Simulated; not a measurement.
## Geometry relaxation of Ir2P (part 1 of 2)

System: Ir2P (Fm-3m, 3 atoms in the cell).
Method: DFT LDA, scalar-relativistic, plane waves, PAW, no spin polarisation.

The structure derives from an entry of the Crystallography Open Database. It belongs to a series of runs on one base structure; here: relaxed at 3 GPa. Figures and captions count atoms from 1; the log counts them from 0 in places.

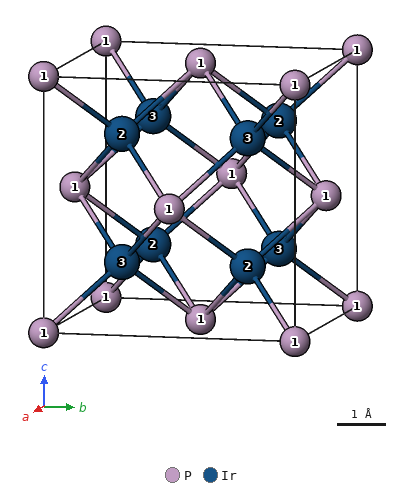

*The structure as given in the input (ball-and-stick view of the cell 4 times as large as that of the calculation, set on its symmetry axes, seen slightly off an axis; atoms are numbered from 1 in the order of the input). An atom can appear more than once, as a periodic image.*

## Input
```yaml
crystal:
  lattice:
    - [0.0, 2.7532287305, 2.7532287305]
    - [2.7532287305, 0.0, 2.7532287305]
    - [2.7532287305, 2.7532287305, 0.0]
  atoms:
    - { symbol: P, position: [0.0, 0.0, 0.0] }
    - { symbol: Ir, position: [0.25, 0.25, 0.25] }
    - { symbol: Ir, position: [0.75, 0.75, 0.75] }
basis:
  ecutwfc: 420
kpoints:
  mp_grid: { grid: [14, 14, 14] }
hamiltonian:
  xc: lda
scf:
  occupations: { method: fermi_dirac, width: 0.15 }
output:
  forces: true
  stress: true
  eigenvalues: true
relax:
  adjacent_minimum: "off"
  f_tol: 0.001
  max_steps: 60
  cell: { stress_tol: 0.02, p_target: 3.0 }
```

Hardware: 1 thread of Arm Neoverse N1, 24 GiB of memory available, shared host.

Launched with:
```bash
dft run input.yaml --threads 1 --pin off --max-ram 3072MiB --backend cpu --events-out ev --progress --plain --runs-dir out
```

## Log
```
Engine: dft, aarch64-unknown-linux-gnu
Pseudopotentials: kind: paw
Pseudopotential: P, paw, valence charge 5, recommended cutoff 420 eV (normal), P.paw
Pseudopotential: Ir, paw, valence charge 17, recommended cutoff 420 eV (normal), Ir.paw
Functional definition: SPW92
  exchange = slater_x
  correlation = pw_c
Crystal: 3 atoms, lattice volume = 41.740 Å³
Basis set: ecut = 420 eV, 869 PW (Γ)
Bands: 24, of which v1, the nominal top of the filled ones, is band 20 counted from 1 (19 counted from 0)
Symmetry: 48 space group operations
Space group: Fm-3m (ITA 225), of the structure as read, at distance tolerance 3.5e-5 Å
k-points: 104 of 2744
Non-local potential: P, projectors of the file, l = 0: 2, l = 1: 2, l = 2: 2
Non-local potential: Ir, projectors of the file, l = 0: 3, l = 1: 2, l = 2: 2, l = 3: 1
PAW form: soft (Blöchl's): semilocal exchange-correlation on the pseudo side does not see the compensation charge
PAW frozen core: P, regenerated for the run's functional, and the local potential with it (the file was generated under x = pbe(κ = 0.804, μ = 0.2195149727645171), c = pbe(β = 0.06672455060314922))
PAW frozen core: Ir, regenerated for the run's functional, and the local potential with it (the file was generated under x = pbe(κ = 0.804, μ = 0.2195149727645171), c = pbe(β = 0.06672455060314922))
PAW one-centre angular grid: P, 110 points (default); XC on 64 Gauss nodes
PAW one-centre angular grid: Ir, 590 points (default); XC on 64 Gauss nodes
Initial density: superposition of atomic densities (neutral atoms: chi_scale 0, normalization atom), corrected by the library's trained network
Initial wavefunctions: pseudopotential atomic-orbital guess
Functional: x = slater, c = lda
SCF iter   1: F=—  HF=-24054.116604 eV  |F-HF|=—  |Δ(HF+E_count)|=         —  Δρ=6.52e-3  dr2=7.00e-3  ethr=1.77e-3  ⟨swp⟩=5.1  Hψ=10610  notcnv=0
preconditioner: auto → Kerker (q_TF=auto, 2.698 Å⁻¹)  [metal: Δε(μ)=0.061 eV  Ē_g=8.713 eV  σ=0.150 eV  W_gap=0.10  n_scr=14 (ndim 8)  ℏωp=27.6 eV  f_vac=0.002  D(μ)=0.91/eV (n_scr^D=8)]
SCF iter   2: F=—  HF=-24054.116003 eV  |F-HF|=—  |Δ(HF+E_count)|=   6.01e-4  Δρ=3.57e-3  dr2=1.87e-3  ethr=1.80e-5  ⟨swp⟩=2.1  Hψ=4250  notcnv=0
SCF iter   3: F=—  HF=-24054.115683 eV  |F-HF|=—  |Δ(HF+E_count)|=   3.20e-4  Δρ=4.53e-4  dr2=8.09e-5  ethr=4.79e-6  ⟨swp⟩=1.3  Hψ=2819  notcnv=0
SCF iter   4: F=—  HF=-24054.115659 eV  |F-HF|=—  |Δ(HF+E_count)|=   2.37e-5  Δρ=1.51e-4  dr2=6.41e-6  ethr=2.07e-7  ⟨swp⟩=2.2  Hψ=3430  notcnv=0
iter 5 did not close the SCF: its close was put off for the readings that it lacked (scf_convergence_deferred on its scf_iter line)
SCF iter   5: F=-24054.115658 eV  HF=-24054.115658 eV  |F-HF|=8.15e-10  |Δ(HF+E_count)|=   1.42e-6  Δρ=1.36e-5  dr2=5.76e-8  ethr=1.64e-8  ⟨swp⟩=2.0  Hψ=3282  notcnv=0
SCF iter   6: F=-24054.115658 eV  HF=-24054.115658 eV  |F-HF|=3.17e-9  |Δ(HF+E_count)|=   5.57e-9  Δρ=4.26e-6  dr2=1.20e-8  ethr=1.48e-10  ⟨swp⟩=3.1  Hψ=9229  notcnv=0
SCF 1 converged in 6 iterations: F = -24054.115658 eV  dr2 = 1.20e-8
  greatest PAW one-centre occupation: 1.000 electrons in one spin orbital (limit 2), on the Ir atom at site 2 (counted from 0), in its partial waves of l = 0
relax step   1: F+E_penalty+E_count = -24054.11565790 eV  Δ(F+E_penalty+E_count) = +0.000e0 eV  max|allowed force component| = 1.850e-17 eV/Å  Δτ_max = 0.0000 Å  P = +0.000 GPa  Ω = 41.740 Å³  (6 SCF iters, dr2 threshold 1.00e-7 eV, accepted)
Crystal: 3 atoms, lattice volume = 41.210 Å³
Basis set: ecut = 420 eV, 821 PW (Γ)
Initial density: handed on by an earlier stage of this run
Initial wavefunctions: those handed on with the density
iter 1 solved again at ethr=1.87e-6 eV; its pass at ethr=3.10e-3 eV (dr2=7.30e-4 eV) is discarded
SCF iter   1: F=—  HF=-24054.109264 eV  |F-HF|=—  |Δ(HF+E_count)|=         —  Δρ=1.08e-3  dr2=7.09e-4  ethr=1.87e-6  ⟨swp⟩=1.8  Hψ=12497  notcnv=0
preconditioner: auto → Kerker (q_TF=auto, 2.703 Å⁻¹)  [metal: Δε(μ)=0.068 eV  Ē_g=8.842 eV  σ=0.150 eV  W_gap=0.11  n_scr=14 (ndim 8)  ℏωp=27.7 eV  f_vac=0.000  D(μ)=0.89/eV (n_scr^D=0)]
SCF iter   2: F=—  HF=-24054.109120 eV  |F-HF|=—  |Δ(HF+E_count)|=   1.45e-4  Δρ=6.34e-4  dr2=2.59e-4  ethr=1.82e-6  ⟨swp⟩=1.0  Hψ=2496  notcnv=0
SCF iter   3: F=—  HF=-24054.109038 eV  |F-HF|=—  |Δ(HF+E_count)|=   8.17e-5  Δρ=1.34e-4  dr2=1.40e-5  ethr=6.65e-7  ⟨swp⟩=2.1  Hψ=3434  notcnv=0
SCF iter   4: F=—  HF=-24054.109034 eV  |F-HF|=—  |Δ(HF+E_count)|=   4.39e-6  Δρ=3.76e-5  dr2=4.09e-7  ethr=3.58e-8  ⟨swp⟩=2.0  Hψ=3558  notcnv=0
iter 5 did not close the SCF: its close was put off for the readings that it lacked (scf_convergence_deferred on its scf_iter line)
SCF iter   5: F=-24054.109034 eV  HF=-24054.109034 eV  |F-HF|=2.17e-8  |Δ(HF+E_count)|=   1.76e-8  Δρ=1.20e-5  dr2=8.37e-8  ethr=1.05e-9  ⟨swp⟩=2.5  Hψ=4018  notcnv=0
SCF iter   6: F=-24054.109034 eV  HF=-24054.109034 eV  |F-HF|=1.36e-9  |Δ(HF+E_count)|=   3.16e-9  Δρ=2.93e-6  dr2=4.09e-9  ethr=2.15e-10  ⟨swp⟩=2.3  Hψ=8157  notcnv=0
SCF 2 converged in 6 iterations: F = -24054.109034 eV  dr2 = 4.09e-9
relax step   2: F+E_penalty+E_count = -24054.10903363 eV  Δ(F+E_penalty+E_count) = +6.624e-3 eV  max|allowed force component| = 1.110e-16 eV/Å  Δτ_max = 0.0000 Å  P = +4.169 GPa  Ω = 41.210 Å³  energy of the carried Pulay correction = +1.847e-4 eV  (6 SCF iters, dr2 threshold 3.00e-7 eV, accepted)
Crystal: 3 atoms, lattice volume = 41.358 Å³
iter 1 solved again at ethr=1.39e-7 eV; its pass at ethr=3.10e-3 eV (dr2=5.42e-5 eV) is discarded
SCF iter   1: F=—  HF=-24054.112282 eV  |F-HF|=—  |Δ(HF+E_count)|=         —  Δρ=3.03e-4  dr2=5.66e-5  ethr=1.39e-7  ⟨swp⟩=2.0  Hψ=12103  notcnv=0
preconditioner: auto → Kerker (q_TF=auto, 2.702 Å⁻¹)  [metal: Δε(μ)=0.066 eV  Ē_g=8.807 eV  σ=0.150 eV  W_gap=0.11  n_scr=14 (ndim 8)  ℏωp=27.7 eV  f_vac=0.001  D(μ)=0.90/eV (n_scr^D=0)]
SCF iter   2: F=—  HF=-24054.112271 eV  |F-HF|=—  |Δ(HF+E_count)|=   1.14e-5  Δρ=1.80e-4  dr2=2.12e-5  ethr=1.39e-7  ⟨swp⟩=1.0  Hψ=2496  notcnv=0
SCF iter   3: F=—  HF=-24054.112264 eV  |F-HF|=—  |Δ(HF+E_count)|=   6.36e-6  Δρ=3.64e-5  dr2=9.95e-7  ethr=5.44e-8  ⟨swp⟩=2.0  Hψ=3448  notcnv=0
iter 4 did not close the SCF: its close was put off for the readings that it lacked (scf_convergence_deferred on its scf_iter line)
SCF iter   4: F=-24054.112264 eV  HF=-24054.112264 eV  |F-HF|=1.24e-8  |Δ(HF+E_count)|=   2.97e-7  Δρ=1.08e-5  dr2=4.74e-8  ethr=2.55e-9  ⟨swp⟩=2.0  Hψ=3564  notcnv=0
iter 5 did not close the SCF: its close was put off for the readings that it lacked (scf_convergence_deferred on its scf_iter line)
SCF iter   5: F=-24054.112264 eV  HF=-24054.112264 eV  |F-HF|=2.70e-9  |Δ(HF+E_count)|=   2.71e-9  Δρ=3.47e-6  dr2=6.37e-9  ethr=1.21e-10  ⟨swp⟩=2.0  Hψ=3566  notcnv=0
SCF iter   6: F=-24054.112264 eV  HF=-24054.112264 eV  |F-HF|=1.20e-10  |Δ(HF+E_count)|=  3.71e-10  Δρ=8.36e-7  dr2=3.32e-10  ethr=1.63e-11  ⟨swp⟩=1.6  Hψ=6907  notcnv=0
SCF 3 converged in 6 iterations: F = -24054.112264 eV  dr2 = 3.32e-10
relax step   3: F+E_penalty+E_count = -24054.11226387 eV  Δ(F+E_penalty+E_count) = -3.230e-3 eV  max|allowed force component| = 1.141e-16 eV/Å  Δτ_max = 0.0000 Å  P = +2.979 GPa  Ω = 41.358 Å³  energy of the carried Pulay correction = +1.332e-4 eV  (6 SCF iters, dr2 threshold 3.00e-7 eV, accepted)
Crystal: 3 atoms, lattice volume = 41.355 Å³
iter 1 solved again at ethr=4.85e-11 eV; its pass at ethr=3.10e-3 eV (dr2=1.89e-8 eV) is discarded
SCF iter   1: F=—  HF=-24054.112217 eV  |F-HF|=—  |Δ(HF+E_count)|=         —  Δρ=5.66e-6  dr2=2.01e-8  ethr=4.85e-11  ⟨swp⟩=2.0  Hψ=12100  notcnv=0
SCF iter   2: F=—  HF=-24054.112217 eV  |F-HF|=—  |Δ(HF+E_count)|=   4.11e-9  Δρ=3.31e-6  dr2=7.21e-9  ethr=4.85e-11  ⟨swp⟩=1.0  Hψ=2496  notcnv=0
iter 3 did not close the SCF: its close was put off for the readings that it lacked (scf_convergence_deferred on its scf_iter line)
SCF iter   3: F=-24054.112217 eV  HF=-24054.112217 eV  |F-HF|=1.49e-10  |Δ(HF+E_count)|=   2.19e-9  Δρ=6.08e-7  dr2=2.72e-10  ethr=1.85e-11  ⟨swp⟩=2.0  Hψ=3454  notcnv=0
iter 4 did not close the SCF: its close was put off for the readings that it lacked (scf_convergence_deferred on its scf_iter line)
SCF iter   4: F=-24054.112217 eV  HF=-24054.112217 eV  |F-HF|=7.28e-12  |Δ(HF+E_count)|=  7.64e-11  Δρ=1.93e-7  dr2=1.72e-11  ethr=1.00e-12  ⟨swp⟩=2.0  Hψ=3512  notcnv=0
iter 5 did not close the SCF: its close was put off for the readings that it lacked (scf_convergence_deferred on its scf_iter line)
SCF iter   5: F=-24054.112217 eV  HF=-24054.112217 eV  |F-HF|=1.09e-11  |Δ(HF+E_count)|=  3.64e-12  Δρ=6.48e-8  dr2=2.31e-12  ethr=1.00e-12  ⟨swp⟩=1.0  Hψ=2496  notcnv=0
iter 6 did not close the SCF: its close was put off for the readings that it lacked (scf_convergence_deferred on its scf_iter line)
SCF iter   6: F=-24054.112217 eV  HF=-24054.112217 eV  |F-HF|=1.09e-11  |Δ(HF+E_count)|=  7.28e-12  Δρ=2.03e-8  dr2=2.07e-13  ethr=1.00e-12  ⟨swp⟩=1.0  Hψ=2496  notcnv=0
SCF iter   7: F=-24054.112217 eV  HF=-24054.112217 eV  |F-HF|=7.28e-12  |Δ(HF+E_count)|=    0.00e0  Δρ=2.44e-9  dr2=1.63e-15  ethr=1.00e-12  ⟨swp⟩=1.0  Hψ=5409  notcnv=0
SCF 4 converged in 7 iterations: F = -24054.112217 eV  dr2 = 1.63e-15
relax step   4: F+E_penalty+E_count = -24054.11221662 eV  Δ(F+E_penalty+E_count) = +4.725e-5 eV  max|allowed force component| = 1.511e-16 eV/Å  Δτ_max = 0.0000 Å  P = +3.000 GPa  Ω = 41.355 Å³  energy of the carried Pulay correction = +1.341e-4 eV  (7 SCF iters, dr2 threshold 1.08e-9 eV, accepted)
Initial wavefunctions: pseudopotential atomic-orbital guess (no wavefunctions were taken with the density)
iter 1 solved again at ethr=1.69e-7 eV; its pass at ethr=3.10e-3 eV (dr2=6.58e-5 eV) is discarded
```

Time and hardware: the LDA cell relaxation behind this (3 atoms in its input) took 44 s on one thread of Arm Neoverse N1. The machine was shared with other jobs. The program was a development build.
